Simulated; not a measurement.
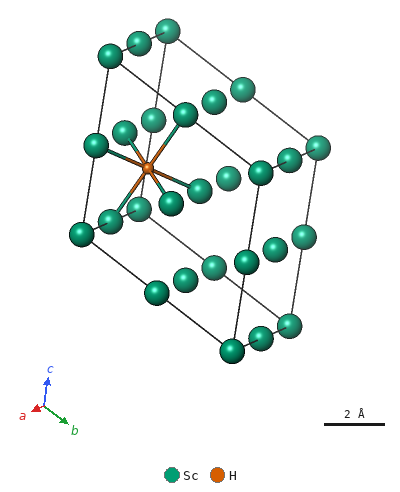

Fig. 1: The structure (ball-and-stick view of the reduced cell, seen slightly off an axis; bonded neighbours outside the cell are drawn too).

**Run report: Sc$_{8}$H, single-point calculation**

System: Sc$_{8}$H (9 atoms in the cell).
Method: DFT, PBE, plane waves, PAW, no spin polarisation.

The structure derives from a Materials Project entry.

Input file:
```yaml
crystal:
  lattice:
    - [6.5202903563, 0.1144936182, 0.0244531871]
    - [3.1604985666, 5.7042158077, 0.0349838772]
    - [3.2078743439, 1.9181040071, 5.3445041989]
  atoms:
    - { symbol: Sc, position: [0.0, 0.0, 0.0] }
    - { symbol: Sc, position: [0.0007154313, 0.0007154313, 0.4992845687] }
    - { symbol: Sc, position: [0.0006879477, 0.4993120523, 0.0006879477] }
    - { symbol: Sc, position: [0.0006870989, 0.4993129011, 0.4993129011] }
    - { symbol: Sc, position: [0.4993129011, 0.0006870989, 0.0006870989] }
    - { symbol: Sc, position: [0.4993120523, 0.0006879477, 0.4993120523] }
    - { symbol: Sc, position: [0.4992845687, 0.4992845687, 0.0007154313] }
    - { symbol: Sc, position: [0.5, 0.5, 0.5] }
    - { symbol: H, position: [0.25, 0.25, 0.25] }
basis:
  ecutwfc: 420
kpoints:
  mp_grid: { grid: [6, 6, 6] }
hamiltonian:
  xc: pbe
scf:
  occupations: { method: gaussian, width: 0.1 }
  initial_density: { chi_scale: 0.0 }
  mixing: { algorithm: anderson, beta: 0.1 }
output:
  forces: true
  eigenvalues: true
  stress: true
```

Run as:
```bash
dft run input.yaml --threads 2 --pin off --max-ram 5120MiB --backend cpu --events-out ev --progress --plain --runs-dir out
```

The program's output:
```
Warning: the atoms were moved onto the symmetric positions of the space group found under crystal.symmetry.tolerance 1.0e-5 (fractional; no operation is sought that the atoms, as they stand in a round, miss by more than twice it, and no atom is moved by as much as it), and the run uses the moved positions. Before a round's move an operation carried an atom to 7.83e-6 Å from where it should land, the largest such distance. Atom 2 (counting from 0) moved farthest, by 3.91e-6 Å; the longest move in fractions of the cell, of whichever atom, is 0.07 of the tolerance, in 1 round. To run the atoms as typed, lower crystal.symmetry.tolerance until the operations that they miss are no longer found, or set crystal.symmetry.detect: false (a key that needs symmetry detection or time reversal refuses this as the deck is read). The positions used, in the order of the run's atom list: position: [0.0, 0.0, 0.0]; position: [0.0007154313, 0.0007154313, 0.4992845687]; position: [0.0006875232999999966, 0.4993124767, 0.0006875232999999966]; position: [0.0006875232999999966, 0.4993124767, 0.4993124767]; position: [0.4993124767, 0.0006875232999999966, 0.0006875232999999966]; position: [0.4993124767, 0.0006875232999999966, 0.4993124767]; position: [0.4992845687, 0.4992845687, 0.0007154313]; position: [0.5, 0.5, 0.5]; position: [0.25, 0.25, 0.25]; The lattice was moved too: crystal.lattice misses the space group found at crystal.symmetry.tolerance 1.0e-5 in a digit that the deck types, which is why this is a warning: making the lattice exact moves one of its numbers by a whole unit of that number's last typed decimal, or more. The operation that it misses by the most changes a squared length by the fraction 7.52e-6. The run uses the lattice that is a stretch of the typed one, with no rotation, onto the one that keeps every operation to a double's rounding (on a very oblique basis the stretch itself rounds by more); the deck's lattice vector that moved farthest moved by 1.23e-5 Å. To run the lattice as typed, set crystal.symmetry.detect: false, as for the atoms. crystal.lattice made exact, in Å and degrees: [[6.5202965314475545, 0.11449016604724145, 0.024458202307415033], [3.160498709463547, 5.704208748622578, 0.03497884225566097], [3.2078806619100226, 1.9180934958552838, 5.344504179151027]]. Pasted over the deck's crystal.lattice, beside positions in fractional coordinates, it runs the same cell (given as lengths and angles, that cell in the form's own orientation, a rigid turn of the misfit's size from the one run here, for which a checkpoint.post_process_only pass over this run's state can be refused: where this run relaxes nothing, give such a pass this deck's own crystal.lattice, as typed; behind a relaxation, as crystal.lattice, the state's own cell, identity.cell in its checkpoint.json), and a matrix so pasted ends this notice, except on a very skew basis of the lattice, where the rounding of the pasted numbers themselves can read as a misfit: the cell is then moved again, and that move is told again. The lattice as run is in this notice's lattice.as_run_ang field (Run.prep()["deck_notices"] in Python, the deck_notice line of an events file, deck_notices of dft run --dry-run=json, or deck_notices in record.json in the deck's checkpoint.write directory).
Engine: dft, aarch64-unknown-linux-gnu
Pseudopotentials: kind: paw
Pseudopotential: Sc, paw, valence charge 11, recommended cutoff 420 eV (normal), Sc.paw
Pseudopotential: H, paw, valence charge 1, recommended cutoff 420 eV (normal), H.paw
Functional definition: PBE
  parameter kappa = 0.804
  parameter beta = 0.06672455060314922
  exchange = pbe_x(kappa = kappa, mu = beta*pi^2/3)
  correlation = pbe_c(beta = beta)
Crystal: 9 atoms, lattice volume = 196.121 Å³
Basis set: ecut = 420 eV, 3839 PW (Γ), exchange–correlation on 90×90×90 points (8 copies of the dense FFT grid, shifted against one another)
Bands: 54, of which v1, the nominal top of the filled ones, is band 45 counted from 1 (44 counted from 0)
Symmetry: 16 space group operations
Space group: I4/mmm (ITA 139), of the structure as read, at distance tolerance 5.8e-5 Å
k-points: 30 of 216
Non-local potential: Sc, projectors of the file, l = 0: 3, l = 1: 2, l = 2: 3, l = 3: 1
Non-local potential: H, projectors of the file, l = 0: 2, l = 1: 1
PAW form: soft (Blöchl's): semilocal exchange-correlation on the pseudo side does not see the compensation charge
PAW one-centre angular grid: Sc, 590 points (default); XC on 64 Gauss nodes
PAW one-centre angular grid: H, 110 points (default); XC on 64 Gauss nodes
Initial density: superposition of atomic densities (chi_scale 0, normalization cell)
Initial wavefunctions: pseudopotential atomic-orbital guess
Functional: x = pbe(κ = 0.804, μ = 0.2195149727645171), c = pbe(β = 0.06672455060314922)
SCF iter   1: F=—  HF=-17103.401280 eV  |F-HF|=—  |Δ(HF+E_count)|=         —  Δρ=2.63e-2  dr2=1.80e0  ethr=3.10e-3  ⟨swp⟩=5.7  Hψ=6439  notcnv=0
preconditioner: auto → Kerker (q_TF=auto, 2.392 Å⁻¹)  [metal: Δε(μ)=0.011 eV  Ē_g=2.504 eV  σ=0.100 eV  W_gap=0.06  n_scr=58 (ndim 8)  ℏωp=13.3 eV  f_vac=0.000  D(μ)=12.97/eV (n_scr^D=136)]
SCF iter   2: F=—  HF=-17103.281925 eV  |F-HF|=—  |Δ(HF+E_count)|=   1.19e-1  Δρ=2.37e-2  dr2=1.49e0  ethr=2.02e-3  ⟨swp⟩=1.0  Hψ=1890  notcnv=0  κ⁻¹=1.0e0(r=1)
SCF iter   3: F=—  HF=-17102.834618 eV  |F-HF|=—  |Δ(HF+E_count)|=   4.47e-1  Δρ=9.12e-3  dr2=9.19e-2  ethr=1.68e-3  ⟨swp⟩=3.3  Hψ=3213  notcnv=0  defer=4  κ⁻¹=5.8e-5(r=2)
SCF iter   4: F=—  HF=-17102.821186 eV  |F-HF|=—  |Δ(HF+E_count)|=   1.34e-2  Δρ=6.96e-3  dr2=6.02e-2  ethr=1.03e-4  ⟨swp⟩=2.0  Hψ=2535  notcnv=0  defer=15  κ⁻¹=7.2e-5(r=3)
SCF iter   5: F=—  HF=-17102.819462 eV  |F-HF|=—  |Δ(HF+E_count)|=   1.72e-3  Δρ=2.66e-3  dr2=9.49e-3  ethr=6.77e-5  ⟨swp⟩=2.1  Hψ=2319  notcnv=0  defer=15  κ⁻¹=2.6e-6(r=4)
SCF iter   6: F=—  HF=-17102.820356 eV  |F-HF|=—  |Δ(HF+E_count)|=   8.93e-4  Δρ=1.57e-3  dr2=4.36e-3  ethr=1.07e-5  ⟨swp⟩=2.0  Hψ=3055  notcnv=0  defer=15  κ⁻¹=2.3e-6(r=5)
SCF iter   7: F=—  HF=-17102.819700 eV  |F-HF|=—  |Δ(HF+E_count)|=   6.55e-4  Δρ=1.09e-3  dr2=1.46e-3  ethr=4.90e-6  ⟨swp⟩=2.0  Hψ=1825  notcnv=0  defer=15  κ⁻¹=3.8e-7(r=6)
SCF iter   8: F=—  HF=-17102.819345 eV  |F-HF|=—  |Δ(HF+E_count)|=   3.55e-4  Δρ=4.76e-4  dr2=3.82e-4  ethr=1.64e-6  ⟨swp⟩=2.4  Hψ=2395  notcnv=0  defer=15  κ⁻¹=3.5e-8(r=7)
SCF iter   9: F=—  HF=-17102.819238 eV  |F-HF|=—  |Δ(HF+E_count)|=   1.07e-4  Δρ=1.49e-4  dr2=3.33e-5  ethr=4.30e-7  ⟨swp⟩=2.1  Hψ=2695  notcnv=0  defer=15  κ⁻¹=3.2e-8(r=7)
SCF iter  10: F=—  HF=-17102.819395 eV  |F-HF|=—  |Δ(HF+E_count)|=   1.57e-4  Δρ=9.36e-5  dr2=2.06e-5  ethr=3.74e-8  ⟨swp⟩=2.5  Hψ=2844  notcnv=0  defer=15  κ⁻¹=7.6e-9(r=7)
SCF iter  11: F=—  HF=-17102.819386 eV  |F-HF|=—  |Δ(HF+E_count)|=   9.26e-6  Δρ=2.37e-5  dr2=3.84e-7  ethr=2.31e-8  ⟨swp⟩=2.1  Hψ=2561  notcnv=0  defer=15  κ⁻¹=1.8e-8(r=7)
SCF iter  12: F=—  HF=-17102.819388 eV  |F-HF|=—  |Δ(HF+E_count)|=   2.02e-6  Δρ=9.08e-6  dr2=7.52e-8  ethr=1.12e-10  ⟨swp⟩=7.3  Hψ=5959  notcnv=0  κ⁻¹=2.3e-9(r=7)
SCF iter  13: F=-17102.819388 eV  HF=-17102.819388 eV  |F-HF|=2.76e-9  |Δ(HF+E_count)|=   3.69e-8  Δρ=6.02e-6  dr2=5.08e-8  ethr=8.45e-11  ⟨swp⟩=5.0  Hψ=5482  notcnv=0
SCF 1 converged in 13 iterations: F = -17102.819388 eV  dr2 = 5.08e-8
  greatest PAW one-centre occupation: 0.998 electrons in one spin orbital (limit 2), on the Sc atom at site 7 (counted from 0), in its partial waves of l = 0
```

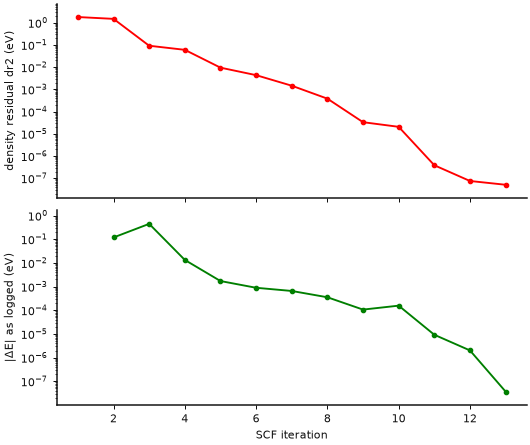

Fig. 2: Convergence of the self-consistent field: density residual dr2 and size of the energy change against the SCF iteration. The residual falls at every step.

```
SCF converged after 13 iterations
Stability not checked: this state was not tested for a lower state beside it, because the mixer in use, unlike msr1, does not test its closes by its own steps (another_mixer; see scf.mixing.algorithm and scf.lower_state_search)
Free energy (F): -17102.819388 eV
Harris-Foulkes:  -17102.819388 eV  (|F-HF|=2.76e-9)
Internal energy: -17102.754121 eV  (E = F + TS)
E sigma→0 (E₀):  -17102.786754 eV
Entropy (-TS):   -0.065267 eV (-7.252 meV/atom)
Fermi energy:    9.482033 eV
--- Per-component energies (eV) ---
  E_band       = -1330.866010
  E_kinetic    = 2098.967900
  E_local      = -6701.663086  (includes V_loc(G=0)·N_el)
  E_nonlocal   = 668.312280
  E_hartree    = 2288.347891
  E_xc         = -842.432688
  E_vxc        = -1043.254712  (∫ρ·V_xc dr)
  E_paw        = -7644.926977  (= ΣΔE_a)
  E_vpaw       = -929.913513  (= ΣTr[D̂ρ^β])
  E_aug_tail   = -0.001031  (compensation charges beyond the density's cutoff)
  E_ewald      = -6969.358409
  E_smearing   = -0.065267  (= −TS)
  E_closure    = 0.000000  (closes the sum)
  Σ components = -17102.819388   (vs F -17102.819388, Δ=0.00e0)
--- Forces (eV/Å), atoms counted from 1 ---
  atom   1  Sc    -0.00000000     0.00000000    -0.00000000
  atom   2  Sc    -0.00087118    -0.00052498     0.00071131
  atom   3  Sc    -0.00029833     0.00016678    -0.00024229
  atom   4  Sc    -0.00000690     0.00034103     0.00024325
  atom   5  Sc     0.00000690    -0.00034103    -0.00024325
  atom   6  Sc     0.00029833    -0.00016678     0.00024229
  atom   7  Sc     0.00087118     0.00052498    -0.00071131
  atom   8  Sc     0.00000000    -0.00000000     0.00000000
  atom   9  H      0.00000000    -0.00000000     0.00000000
  max |Σ_I F_I| component: 3.04e-18 eV/Å
--- Stress (GPa, compression-positive) ---
        0.029802       0.001513      -0.002050
        0.001513       0.028202      -0.001236
       -0.002050      -0.001236       0.028964
  P = ⅓ Tr σ = 0.0290 GPa (0.290 kbar)
--- Band table (eV; the first three rows and the last of 30) ---
  k-point 0: bands = ["-39.9373", "-39.8792", "-39.8754", "-39.8754", "-39.8753", "-39.8586", "-39.8555", "-39.8554", "-18.7712", "-18.7494", "-18.7494", "-18.7494", "-18.7267", "-18.7267", "-18.7267", "-18.4962", "-18.4962", "-18.4962", "-18.4885", "-18.4884", "-18.4884", "-18.4067", "-18.4066", "-18.4016", "-18.4016", "-18.4016", "-18.3982", "-18.3981", "-18.3981", "-18.3487", "-18.3487", "-18.3487", "3.0788", "5.5366", "7.6224", "7.6224", "7.6225", "7.7096", "7.9507", "7.9508", "8.8261", "8.8263", "8.8263", "8.9100", "9.7022", "9.7022", "9.7023", "10.8224", "10.8224", "10.8233", "10.9517", "10.9524", "10.9524", "10.9605"]
  k-point 1: bands = ["-39.9332", "-39.8811", "-39.8763", "-39.8741", "-39.8740", "-39.8600", "-39.8568", "-39.8568", "-18.7565", "-18.7376", "-18.7376", "-18.7255", "-18.7142", "-18.7135", "-18.7135", "-18.5054", "-18.5008", "-18.5007", "-18.4873", "-18.4872", "-18.4825", "-18.4196", "-18.4195", "-18.4183", "-18.4087", "-18.4087", "-18.4042", "-18.3976", "-18.3975", "-18.3766", "-18.3522", "-18.3522", "3.1717", "5.5622", "7.4054", "7.7310", "7.7311", "7.8077", "8.0115", "8.0117", "8.8933", "8.8983", "8.8985", "8.9551", "9.5876", "9.5876", "9.6940", "10.7138", "10.8086", "10.8090", "10.8928", "10.8938", "10.9227", "11.0323"]
  k-point 2: bands = ["-39.9222", "-39.8918", "-39.8732", "-39.8705", "-39.8704", "-39.8635", "-39.8605", "-39.8604", "-18.7235", "-18.7080", "-18.7079", "-18.6893", "-18.6856", "-18.6855", "-18.6547", "-18.5212", "-18.5173", "-18.5173", "-18.4717", "-18.4716", "-18.4661", "-18.4617", "-18.4614", "-18.4613", "-18.4520", "-18.4259", "-18.4259", "-18.4208", "-18.3883", "-18.3882", "-18.3619", "-18.3619", "3.3787", "5.6465", "6.8932", "7.9958", "7.9960", "8.1010", "8.1617", "8.1619", "8.9376", "9.0611", "9.0613", "9.0980", "9.3418", "9.3419", "9.8312", "10.4239", "10.4620", "10.4628", "10.5416", "10.5574", "10.5578", "10.5956"]
  k-point 29: bands = ["-39.8978", "-39.8962", "-39.8794", "-39.8756", "-39.8756", "-39.8754", "-39.8573", "-39.8554", "-18.6537", "-18.6360", "-18.6360", "-18.6339", "-18.6124", "-18.6124", "-18.6085", "-18.6085", "-18.5497", "-18.5430", "-18.5216", "-18.5168", "-18.5124", "-18.5124", "-18.5016", "-18.4936", "-18.4220", "-18.4220", "-18.4195", "-18.4195", "-18.4070", "-18.4009", "-18.4009", "-18.3985", "3.5718", "6.1521", "6.8102", "7.5951", "7.5951", "7.6498", "8.3962", "8.8147", "9.6152", "9.6152", "9.6528", "9.6528", "9.6914", "9.7712", "9.7878", "9.8135", "9.8135", "9.8409", "9.8864", "10.1486", "10.1486", "10.2030"]
```

Key numbers:

| quantity | value |
| --- | --- |
| outcome | converged |
| space group (tolerance 0.01 Å) | Fm-3m (225) |
| electrons treated | 89 |
| free energy | −17102.8194 eV |
| Fermi energy | 9.482 eV |
| gap on the k-point mesh | none (metallic) |
| pressure | 0.03 GPa |
| largest force (length of the vector) | 0.001 eV/Å |
| hardware | 2 threads of Arm Neoverse V1, 24 GiB of memory available, shared host |
| wall time | 17 s (CPU time 34 s) |
| peak memory | 0.59 GiB |

Settings chosen away from the usual ones: scf.initial_density.chi_scale set to 0.0; scf.mixing.algorithm set to anderson; scf.mixing.beta set to 0.1. The program warns: the structure was made exactly symmetric.
